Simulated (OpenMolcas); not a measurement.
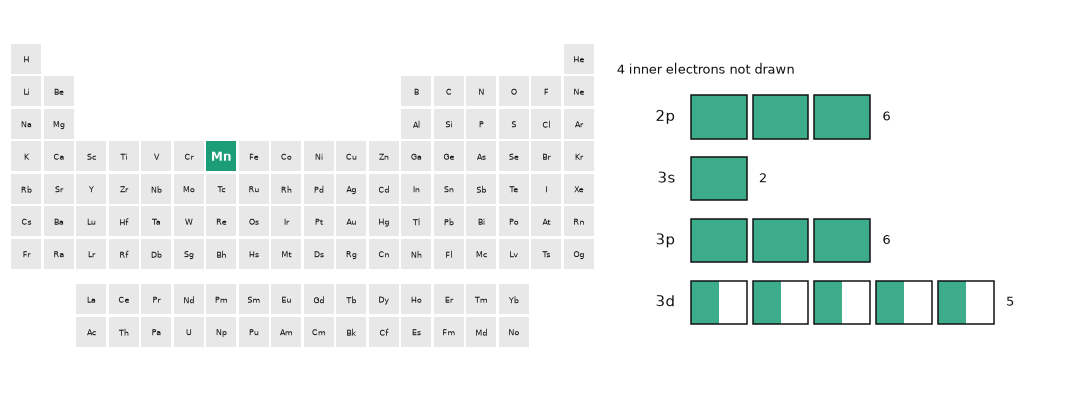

Left, the place of manganese in the periodic table; right, the outer shells of the leading configuration of the lowest level: a box for each of the 2l + 1 orbitals, shaded by the share of the shell that is filled, with the electron count at the right.

Multiconfigurational calculation for Mn²⁺ (part 1 of 2)

- system: Mn²⁺, among 6 point charges of −2.2 e at 2.28 Å, octahedron (Oh), whose field is part of the energies.
- method: state-averaged CASSCF, active space 5 electrons in the shell 3d, basis ANO-RCC-VDZP, DKH2 scalar Hamiltonian, spin-orbit coupling by RASSI with atomic mean-field integrals (OpenMolcas)

## Input file
```
&GATEWAY
Coord
1

Mn 0.0 0.0 0.0
Basis=ANO-RCC-VDZP
Group=XYZ
NoMove
AngMom=0.0 0.0 0.0
AMFI
XField
3 Angstrom 0
2.280000 0.000000 0.000000 -2.200000
0.000000 2.280000 0.000000 -2.200000
0.000000 0.000000 2.280000 -2.200000
&SEWARD
&RASSCF
FileOrb=start.orb
Symmetry=1
Spin=6
nActEl=5 0 0
Inactive=3 6
Ras2=5 0
CIRoot=1 1 1
SDav=1
CIMx=300
Iter=120 100
PrWF=0.3
OrbListing=Nothing
MaxOrb=0
>>> COPY $Project.JobIph JOB001
&RASSCF
FileOrb=start.orb
Symmetry=1
Spin=4
nActEl=5 0 0
Inactive=3 6
Ras2=5 0
CIRoot=24 24 1
SDav=24
CIMx=300
Iter=120 100
PrWF=0.3
OrbListing=Nothing
MaxOrb=0
>>> COPY $Project.JobIph JOB002
&RASSCF
FileOrb=start.orb
Symmetry=1
Spin=2
nActEl=5 0 0
Inactive=3 6
Ras2=5 0
CIRoot=75 75 1
SDav=75
CIMx=300
Iter=120 100
PrWF=0.3
OrbListing=Nothing
MaxOrb=0
>>> COPY $Project.JobIph JOB003
&RASSI
NrOfJobIphs=3 1 24 75
1
1 2 3 4 5 6 7 8 9 10 11 12 13 14 15 16 17 18 19 20 21 22 23 24
1 2 3 4 5 6 7 8 9 10 11 12 13 14 15 16 17 18 19 20 21 22 23 24 25 26 27
28 29 30 31 32 33 34 35 36 37 38 39 40 41 42 43 44 45 46 47 48 49 50 51
52 53 54 55 56 57 58 59 60 61 62 63 64 65 66 67 68 69 70 71 72 73 74 75
IphNames
JOB001
JOB002
JOB003
EJob
SpinOrbit
DIPRint=1.0
SOCoupling=1000.0
Subsets=2
Property=9
'ANGMOM' 1 'ANGMOM' 2 'ANGMOM' 3 'MLTPL  1' 1 'MLTPL  1' 2 'MLTPL  1' 3
'AMFI' 1 'AMFI' 2 'AMFI' 3
SOProperty=3
'ANGMOM' 1 'ANGMOM' 2 'ANGMOM' 3
```

The file start.orb holds starting orbitals from an earlier step. A driver script formed the levels outside the program, from RASSI's spin-orbit matrix and the active-space energies, averaged over the components of each term or state.

Run as:
```bash
OMP_NUM_THREADS=1 MOLCAS_MEM=1689 MOLCAS_PROJECT=a pymolcas a.inp > a.log  # once for each step of the input, in one work folder
```

## Output (extracts)
```
--- SEWARD ---
Basis set label: MN.ANO-RCC...5S4P2D1F.

      Electronic valence basis set:
      ------------------
      Associated Effective Charge  25.000000 au
      Associated Actual Charge     25.000000 au
      Nuclear Model: Point charge

      Shell  nPrim  nBasis  Cartesian Spherical Contaminant
         s      21       5        X
         p      15       4        X
         d      10       2                 X
         f       6       1                 X
                  Relativistic Douglas-Kroll-Hess integrals:
                    - DKH order of Hamiltonian: 2
                    - DKH order of Properties : 0
                  Atomic mean-field integrals
--- RASSCF ---
Wave function specifications:
      -----------------------------

      Number of closed shell electrons          18
      Number of electrons in active shells       5
      Max number of holes in RAS1 space          0
      Max nr of electrons in RAS3 space          0
      Number of inactive orbitals                9
      Number of active orbitals                  5
      Number of secondary orbitals              20
      Spin quantum number                      2.5
      State symmetry                             1
Orbital specifications:
      -----------------------

      Symmetry species                           1   2
                                                ag  au
      Frozen orbitals                            0   0
      Inactive orbitals                          3   6
      Active orbitals                            5   0
      RAS1 orbitals                              0   0
      RAS2 orbitals                              5   0
      RAS3 orbitals                              0   0
      Secondary orbitals                         7  13
      Deleted orbitals                           0   0
      Number of basis functions                 15  19
      Number of CSFs                             1
      Number of root(s) required                 1
      Iter CI   SX   CI       RASSCF       Energy    max ROT     max BLB   max BLB  Level Ln srch  Step   QN
          iter iter root      energy       change     param      element    value   shift minimum  type update
 Nr of preliminary CI iterations:   1
      Total energies have been shifted. Add                -1000.00 au
        1   1    5    1  -162.70697865    0.00E+00  -7.44E-02    8  15 1  1.21E-01*  0.30   0.00    SX    NO
        2   1    5    1  -162.72640205   -1.94E-02* -2.54E-02    6  12 2  1.02E-01*  0.41   0.00    SX    NO
        3   1    5    1  -162.73057310   -4.17E-03* -1.41E-02    6  12 2 -3.52E-02*  0.36   0.00    SX    NO
        4   1    5    1  -162.73141703   -8.44E-04* -6.27E-03    6  12 2  2.07E-02*  0.39   0.00    SX    NO
        5   1    5    1  -162.73162768   -2.11E-04* -2.04E-03    6  12 2 -9.55E-03*  0.37   0.68    QN   YES
        6   1    4    1  -162.73169306   -6.54E-05*  2.21E-04    8  15 1  3.60E-04*  0.38   1.01    QN   YES
        7   1    3    1  -162.73169332   -2.59E-07* -1.14E-04    8  15 1  1.06E-04*  0.38   1.52    LS   YES
        8   1    4    1  -162.73169335   -3.39E-08*  2.18E-05    6  12 2  4.15E-05   0.38   1.00    QN   YES
        9   1    3    1  -162.73169336   -3.47E-09  -2.92E-06    5  11 2 -4.78E-06   0.38   1.08    QN   YES
      Convergence after  9 iterations
       10   1    3    1  -162.73169336   -6.78E-11  -2.92E-06    4  10 2 -2.14E-06   0.38   1.08    QN   YES
      Natural orbitals and occupation numbers for root  1
      sym 1:   1.000000   1.000000   1.000000   1.000000   1.000000
::    RASSCF root number  1 Total energy:  -1162.73169336
--- RASSCF ---
Wave function specifications:
      -----------------------------

      Number of closed shell electrons          18
      Number of electrons in active shells       5
      Max number of holes in RAS1 space          0
      Max nr of electrons in RAS3 space          0
      Number of inactive orbitals                9
      Number of active orbitals                  5
      Number of secondary orbitals              20
      Spin quantum number                      1.5
      State symmetry                             1
Orbital specifications:
      -----------------------

      Symmetry species                           1   2
                                                ag  au
      Frozen orbitals                            0   0
      Inactive orbitals                          3   6
      Active orbitals                            5   0
      RAS1 orbitals                              0   0
      RAS2 orbitals                              5   0
      RAS3 orbitals                              0   0
      Secondary orbitals                         7  13
      Deleted orbitals                           0   0
      Number of basis functions                 15  19
      Number of CSFs                            24
      Number of root(s) required                24
      Iter CI   SX   CI       RASSCF       Energy    max ROT     max BLB   max BLB  Level Ln srch  Step   QN
          iter iter root      energy       change     param      element    value   shift minimum  type update
 Nr of preliminary CI iterations:   1
      Total energies have been shifted. Add                -1000.00 au
        1   1    3    0  -162.54675798    0.00E+00  -1.51E-02    8  15 1 -2.40E-02*  0.37   0.00    SX    NO
        2   1    5    0  -162.54809203   -1.33E-03* -3.61E-03    6  10 2 -2.44E-02*  0.35   0.00    SX    NO
        3   1    5    0  -162.54828524   -1.93E-04*  3.04E-03    6  10 2  6.48E-03*  0.36   0.00    SX    NO
        4   1    5    0  -162.54832686   -4.16E-05*  1.25E-03    6  10 2 -4.96E-03*  0.35   0.00    SX    NO
        5   1    4    0  -162.54833717   -1.03E-05*  4.89E-04    6  10 2  2.16E-03*  0.35   0.66    QN   YES
        6   1    3    0  -162.54834092   -3.75E-06*  2.19E-05    6  10 2 -5.76E-05   0.35   1.01    QN   YES
        7   1    3    0  -162.54834093   -7.18E-09   7.17E-06    6  10 2 -2.00E-05   0.35   1.35    QN   YES
      Convergence after  7 iterations
        8   1    3    0  -162.54834093   -5.63E-10   7.17E-06    8  15 1  5.98E-07   0.35   1.35    QN   YES
      Natural orbitals and occupation numbers for root  1
      sym 1:   1.067658   1.018472   0.282559   1.711322   0.919989
      Natural orbitals and occupation numbers for root  2
      sym 1:   1.662678   1.012011   0.330490   1.125059   0.869762
      Natural orbitals and occupation numbers for root  3
      sym 1:   1.050551   1.728231   0.936418   1.017564   0.267236
::    RASSCF root number  1 Total energy:  -1162.59508861
::    RASSCF root number  2 Total energy:  -1162.59508861
::    RASSCF root number  3 Total energy:  -1162.59508861
::    RASSCF root number  4 Total energy:  -1162.58892547
::    RASSCF root number  5 Total energy:  -1162.58892547
::    RASSCF root number  6 Total energy:  -1162.58892547
::    RASSCF root number  7 Total energy:  -1162.58708116
::    RASSCF root number  8 Total energy:  -1162.58708116
::    RASSCF root number  9 Total energy:  -1162.58640232
::    RASSCF root number 10 Total energy:  -1162.55668187
::    RASSCF root number 11 Total energy:  -1162.55668187
::    RASSCF root number 12 Total energy:  -1162.55668187
::    RASSCF root number 13 Total energy:  -1162.55493126
::    RASSCF root number 14 Total energy:  -1162.55493126
::    RASSCF root number 15 Total energy:  -1162.55493126
::    RASSCF root number 16 Total energy:  -1162.55074981
::    RASSCF root number 17 Total energy:  -1162.55074981
::    RASSCF root number 18 Total energy:  -1162.49136586
::    RASSCF root number 19 Total energy:  -1162.49136586
::    RASSCF root number 20 Total energy:  -1162.49136586
::    RASSCF root number 21 Total energy:  -1162.48431238
::    RASSCF root number 22 Total energy:  -1162.48431238
::    RASSCF root number 23 Total energy:  -1162.48431238
::    RASSCF root number 24 Total energy:  -1162.48420164
--- RASSCF ---
Wave function specifications:
      -----------------------------

      Number of closed shell electrons          18
      Number of electrons in active shells       5
      Max number of holes in RAS1 space          0
      Max nr of electrons in RAS3 space          0
      Number of inactive orbitals                9
      Number of active orbitals                  5
      Number of secondary orbitals              20
      Spin quantum number                      0.5
      State symmetry                             1
Orbital specifications:
      -----------------------

      Symmetry species                           1   2
                                                ag  au
      Frozen orbitals                            0   0
      Inactive orbitals                          3   6
      Active orbitals                            5   0
      RAS1 orbitals                              0   0
      RAS2 orbitals                              5   0
      RAS3 orbitals                              0   0
      Secondary orbitals                         7  13
      Deleted orbitals                           0   0
      Number of basis functions                 15  19
      Number of CSFs                            75
      Number of root(s) required                75
      Iter CI   SX   CI       RASSCF       Energy    max ROT     max BLB   max BLB  Level Ln srch  Step   QN
          iter iter root      energy       change     param      element    value   shift minimum  type update
 Nr of preliminary CI iterations:   1
      Total energies have been shifted. Add                -1000.00 au
        1   1    3    0  -162.43927091    0.00E+00   8.91E-03    8  15 1 -1.40E-02*  0.35   0.00    SX    NO
        2   1    5    0  -162.43973404   -4.63E-04* -2.39E-03    6  10 2 -1.48E-02*  0.34   0.00    SX    NO
        3   1    5    0  -162.43980475   -7.07E-05* -1.91E-03    6  10 2  4.29E-03*  0.34   0.00    SX    NO
        4   1    5    0  -162.43982119   -1.64E-05*  8.54E-04    6  10 2 -3.21E-03*  0.34   0.00    SX    NO
        5   1    4    0  -162.43982560   -4.41E-06*  3.29E-04    6  10 2  1.49E-03*  0.34   0.65    QN   YES
        6   1    3    0  -162.43982736   -1.76E-06*  1.04E-05    6  10 2 -3.27E-05   0.34   1.01    QN   YES
        7   1    3    0  -162.43982736   -2.06E-09   3.28E-06    6  10 2 -1.06E-05   0.34   1.35    QN   YES
      Convergence after  7 iterations
        8   1    3    0  -162.43982736   -1.54E-10   3.28E-06    8  15 1  1.69E-07   0.34   1.35    QN   YES
      Natural orbitals and occupation numbers for root  1
      sym 1:   1.634649   1.026139   0.357134   1.656532   0.325546
      Natural orbitals and occupation numbers for root  2
      sym 1:   1.591756   1.090855   0.294020   1.591851   0.431518
      Natural orbitals and occupation numbers for root  3
      sym 1:   1.634654   1.026129   0.357100   1.656545   0.325572
::    RASSCF root number  1 Total energy:  -1162.53645130
::    RASSCF root number  2 Total energy:  -1162.53645130
::    RASSCF root number  3 Total energy:  -1162.53645130
::    RASSCF root number  4 Total energy:  -1162.53266969
::    RASSCF root number  5 Total energy:  -1162.53070282
::    RASSCF root number  6 Total energy:  -1162.53070282
::    RASSCF root number  7 Total energy:  -1162.53070282
::    RASSCF root number  8 Total energy:  -1162.52988979
::    RASSCF root number  9 Total energy:  -1162.52988979
::    RASSCF root number 10 Total energy:  -1162.52988979
::    RASSCF root number 11 Total energy:  -1162.52816701
::    RASSCF root number 12 Total energy:  -1162.52816701
::    RASSCF root number 13 Total energy:  -1162.52534155
::    RASSCF root number 14 Total energy:  -1162.50950613
::    RASSCF root number 15 Total energy:  -1162.50950613
::    RASSCF root number 16 Total energy:  -1162.50950613
::    RASSCF root number 17 Total energy:  -1162.50384581
::    RASSCF root number 18 Total energy:  -1162.50384581
::    RASSCF root number 19 Total energy:  -1162.49599504
::    RASSCF root number 20 Total energy:  -1162.49599504
::    RASSCF root number 21 Total energy:  -1162.49599504
::    RASSCF root number 22 Total energy:  -1162.48967041
::    RASSCF root number 23 Total energy:  -1162.48900790
::    RASSCF root number 24 Total energy:  -1162.48900790
::    RASSCF root number 25 Total energy:  -1162.48900790
::    RASSCF root number 26 Total energy:  -1162.48158942
::    RASSCF root number 27 Total energy:  -1162.48158942
::    RASSCF root number 28 Total energy:  -1162.48158942
::    RASSCF root number 29 Total energy:  -1162.47853544
::    RASSCF root number 30 Total energy:  -1162.47853544
```

(Continued in part 2.) Outcome of the run: converged.

Cost: a run of the OpenMolcas calculation behind this needed 19 s of wall time on one thread of Arm Neoverse V2. The host was shared with other jobs.
